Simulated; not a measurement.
# PbF4 (model structure): convergence and level of theory in optics, part 2 of 2

Aim: to see which settings the spectrum of PbF4 (model structure) depends on, and what each costs. The cell was made here by substitution or stacking, whether or not such a phase is known.

DFT, PBE, plane-wave PAW, default files, scalar-relativistic, independent-particle optical response without local fields.

So far. Step 4 (Coarser mesh, 6×6×1): The static polarisability stays at 0.659 Å, the least direct gap stays at 2.76 eV, the onset stays at 3.03 eV and the strongest peak stays at 9.13 eV, in 48 % of the base run's time. Step 5 (Functional LDA): The static polarisability goes from 0.659 to 0.689 Å, the least direct gap goes from 2.76 to 2.63 eV, the onset goes from 3.03 to 2.90 eV and the strongest peak goes from 9.13 to 8.93 eV, at about the same cost.

## 7. Functional r2SCAN

Against step 3, at the same geometry, the functional and the cutoff change.

One rung up from the GGA: a meta-GGA.

This step: DFT, r2SCAN, plane-wave PAW, default files, scalar-relativistic, independent-particle optical response without local fields.

File input.yaml:

```yaml
crystal:
  lattice:
    - [4.3852995065, 0.0, 0.0]
    - [4.3852995065, 4.3852995065, 0.0]
    - [0.0, 0.0, 18.96]
  atoms:
    - { symbol: Pb, position: [0.0, 0.0, 0.5] }
    - { symbol: F, position: [0.5, 0.5, 0.5] }
    - { symbol: F, position: [0.5, 0.0, 0.5] }
    - { symbol: F, position: [0.0, 0.0, 0.6044207312] }
    - { symbol: F, position: [0.0, 0.0, 0.3955792688] }
kpoints:
  mp_grid: { grid: [9, 9, 1] }
scf:
  occupations: { method: fixed }
hamiltonian:
  xc: r2scan
  pseudopotentials: { kind: paw }
output:
  optics:
    e_range: [0, 15]
    de: 0.05
    sigma: 0.15
    nscf_kmesh: { grid: [12, 12, 1] }
    bands: { spectra_wanted_up_to: 15 }
```

Total energies of two functionals don't compare. The cutoff isn't typed and follows the default for these files.

Command:

```
$ dft run input.yaml --threads 4 --pin off --max-ram 8192MiB --backend cpu --events-out ev --progress --plain --runs-dir out
```

Numbers of over 12 decimals in the logs are rounded to 6 here.

Log:

```text
[...]
Crystal: 5 atoms, lattice volume = 364.617 Å³
Basis set: ecut = 500 eV, 9165 PW (Γ), exchange–correlation on 128×192×576 points (64 copies of the dense FFT grid, shifted against one another)
Bands: 26, of which v1, the nominal top of the filled ones, is band 21 counted from 1 (20 counted from 0)
[...]
k-points: 15 of 81
[...]
SCF 1 converged in 10 iterations: F = -15158.156392 eV  dr2 = 1.58e-12
[...]
SCF converged after 10 iterations
Free energy (F): -15158.156392 eV
[...]
Fermi energy:    -8.588508 eV
[...]
(head of the table of spectra)
# eps_inf(xx yy zz) = 1.371236 1.371236 1.524512
# eps_inf_bands = all
# eps_inf_summed_bands(xx yy zz) = 1.302155 1.302155 1.456447
# eps_inf_completed(xx yy zz) = 1.371236 1.371236 1.524512
# k_sum = mesh_cells
# eps2_relative_error = 0.0008
# eps_inf_relative_error = 0.0056
# f_sum_n_eff(xx yy zz) = 10.653601 10.653601 10.845013 of n_electrons = 42.000000
# f_sum_n_eff_momentum_only(xx yy zz) = 7.901546 7.901546 8.639066
# n_bands = 56
# n_bands_set_by = photon_energy
# valid_up_to_ev = 19.977597
# evaluated_top_ev = 44.300000
# all_electron_strengths = true
# band_completion = completed
# lanczos_steps = 11
# wanted_up_to_ev = 15.000000
# change_inside_cells = 0.0012 (estimated)
```

Wall time 42 s (4 threads of Intel Xeon Platinum 8488C (Sapphire Rapids), shared host); peak memory 2.2 GiB; 2.7 min of CPU time.

Numbers from this step:

* static polarisability along x: 0.5601 Å
* onset (0.5 % absorbance, or the direct gap if higher): 3.596 eV
* strongest absorbance peak: 9.877 eV
* peak absorbance: 4.777 %
* least direct gap on the mesh: 3.308 eV
* bands summed: 56
* spectra valid up to: 19.98 eV
* electrons in the f-sum: 10.65

The absorbance of the free sheet has structure finer than the step of the table below, so its rows give means over 0.5 eV, whole bins alone (the curve runs from 0 to 15 eV). Peaks (eV: height): base run 4.25: 2.38, 4.95: 2.93, 6.15: 4.54, 9.15: 5.75, 9.85: 4.59, 12.05: 3.31, 14.40: 3.53; functional r2SCAN 4.80: 2.73, 5.45: 2.49, 6.70: 4.54, 9.90: 4.76, 10.80: 4.28, 13.00: 3.63, 14.05: 2.98.

The runs together. The absorbance of the free sheet by photon energy; means over each step:

```tsv
photon energy (eV)	base run (%)	functional r2SCAN (%)
2.0	0	0
2.5	0.00698	0
3.0	0.400	0.00219
3.5	1.03	0.338
4.0	1.92	0.843
4.5	1.86	2.05
5.0	2.24	2.11
5.5	0.558	1.95
6.0	2.89	0.497
6.5	2.16	2.39
7.0	0.965	2.55
7.5	0.239	1.09
8.0	0.0263	0.334
8.5	0.0586	0.0399
9.0	3.64	0.0302
9.5	4.10	1.08
10.0	4.19	4.18
10.5	3.70	3.63
11.0	2.55	3.78
11.5	2.43	3.47
12.0	3.12	2.65
12.5	2.44	2.24
13.0	2.54	3.30
13.5	2.30	2.37
14.0	2.08	2.65
14.5	3.32	2.24
```

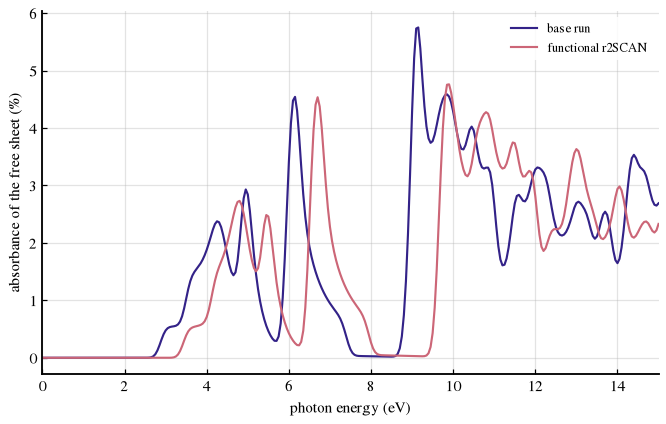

Absorbance of the free sheet against photon energy.

The static polarisability goes from 0.659 to 0.560 Å, the least direct gap goes from 2.76 to 3.31 eV, the onset goes from 3.03 to 3.60 eV and the strongest peak goes from 9.13 to 9.88 eV, at 2.3 times the base run's time.

## 8. Uniaxial strain, x -4.0 %

How does the response follow a deformation of the cell?

This step: DFT, PBE, plane-wave PAW, default files, scalar-relativistic, independent-particle optical response without local fields.

input.yaml, as its differences from that of step 7:

```diff
@@ -2,4 +2,4 @@
   lattice:
-    - [4.3852995065, 0.0, 0.0]
-    - [4.3852995065, 4.3852995065, 0.0]
+    - [4.2098875262, 0.0, 0.0]
+    - [4.2098875262, 4.3852995065, 0.0]
     - [0.0, 0.0, 18.96]
@@ -16,3 +16,3 @@
 hamiltonian:
-  xc: r2scan
+  xc: pbe
   pseudopotentials: { kind: paw }
```

Log:

```text
[...]
Crystal: 5 atoms, lattice volume = 350.032 Å³
Basis set: ecut = 420 eV, 6831 PW (Γ)
Bands: 26, of which v1, the nominal top of the filled ones, is band 21 counted from 1 (20 counted from 0)
[...]
k-points: 25 of 81
[...]
SCF 1 converged in 10 iterations: F = -15137.774370 eV  dr2 = 3.03e-12
[...]
SCF converged after 10 iterations
Free energy (F): -15137.774370 eV
[...]
Fermi energy:    -7.894284 eV
[...]
(head of the table of spectra)
# eps_inf(xx yy zz) = 1.424537 1.434087 1.596751
# eps_inf_bands = all
# eps_inf_summed_bands(xx yy zz) = 1.356787 1.367869 1.529704
# eps_inf_completed(xx yy zz) = 1.424537 1.434087 1.596751
# k_sum = mesh_cells
# eps2_relative_error = 0.0006
# eps_inf_relative_error = 0.0051
# f_sum_n_eff(xx yy zz) = 11.636467 11.764814 11.706114 of n_electrons = 42.000000
# f_sum_n_eff_momentum_only(xx yy zz) = 9.287418 9.367082 9.928096
# n_bands = 59
# n_bands_set_by = photon_energy
# valid_up_to_ev = 20.304865
# evaluated_top_ev = 43.900000
# all_electron_strengths = true
# band_completion = completed
# lanczos_steps = 10
# wanted_up_to_ev = 15.000000
# change_inside_cells = 0.0013 (estimated)
```

Wall time 30 s (4 threads); peak memory 1.7 GiB.

Numbers from this step:

* static polarisability along x: 0.6405 Å
* onset (0.5 % absorbance, or the direct gap if higher): 3.514 eV
* strongest absorbance peak: 9.476 eV
* peak absorbance: 5.677 %
* least direct gap on the mesh: 2.818 eV
* bands summed: 59
* spectra valid up to: 20.30 eV
* program's estimate of the k-sum error in Im epsilon: 0.06 %
* electrons in the f-sum: 11.64

The atoms keep their fractional positions in the strained cell; they aren't relaxed.

The static polarisability goes from 0.659 to 0.641 Å, the least direct gap goes from 2.76 to 2.82 eV, the onset goes from 3.03 to 3.51 eV and the strongest peak goes from 9.13 to 9.48 eV, at 1.7 times the base run's time.

## 9. Runs side by side

Missteps, static runs and runs along another axis are left out of this table.

Times are for 4 threads of Intel Xeon Platinum 8488C (Sapphire Rapids), shared host. The series side by side:

```tsv
no.	run	static polarisability along x (Å)	least direct gap on the mesh (eV)	onset (0.5 % absorbance, or the direct gap if higher) (eV)	strongest absorbance peak (eV)	time	memory (GiB)
1	spectrum	0.6589	2.757	3.030	9.127	18 s	1.3
2	coarser mesh, 6×6×1	0.6592	2.757	3.031	9.128	8.5 s	1.2
3	functional LDA	0.6888	2.628	2.897	8.927	18 s	1.3
4	functional r2SCAN	0.5601	3.308	3.596	9.877	42 s	2.2
5	uniaxial strain, x -4.0 %	0.6405	2.818	3.514	9.476	30 s	1.7
```

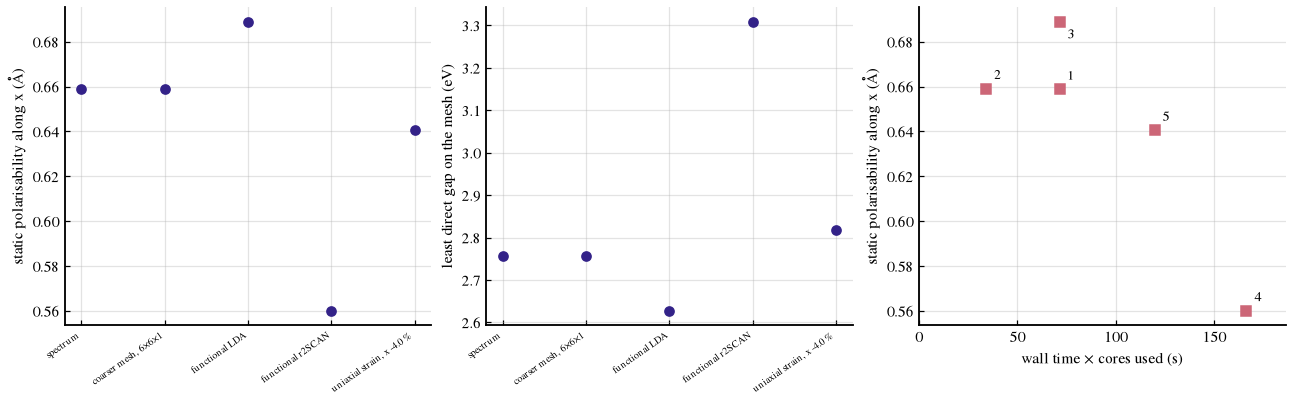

The series as plots; the last panel sets the first result against cost, with the runs numbered as in the table.

## 10. Results

```
static polarisability along x                         : 0.659 Å
onset (0.5 % absorbance, or the direct gap if higher) : 3.03 eV
strongest absorbance peak                             : 9.13 eV
peak absorbance                                       : 5.79 %
```

The static polarisability, missteps apart, moves most in “functional r2SCAN” (-15 %), “functional LDA” (+5 %) and “uniaxial strain, x -4.0 %” (-3 %). It changes by under 1 % in “coarser mesh, 6×6×1”. In the base run the highest peak of the absorbance is 5.8 % of normally incident light, at 9.13 eV (E ∥ x, up to 15 eV). Across the runs of step 9 the static polarisability along x runs from 0.560 Å (functional r2SCAN) to 0.689 Å (functional LDA), while the wall time spans a factor of 4.9. Excitons and phonon-assisted transitions are missing, and so are local fields; PBE gaps are as a rule too small, which pulls the onset down and the polarisability up, while the missing spin-orbit coupling works the other way with such heavy atoms. In the base run ε includes the program's bounded estimate of what the bands above those summed add. Spin-orbit coupling is left out although heavy atoms are present. In the base run the cell is 19.0 Å high, and the in-plane polarisability is (ε − 1) times that height over 4π; a run in another cell uses its own height.

[Logs are printed without paths, hosts, clocks, repeated set-up lines and the standing remarks that a program may print on its own settings, such as how far it seeks lower states.]

[Hosts, paths, dates, database ids (printed as entryN), source tags and the programs' standing remarks are cut or masked in the printed files.]
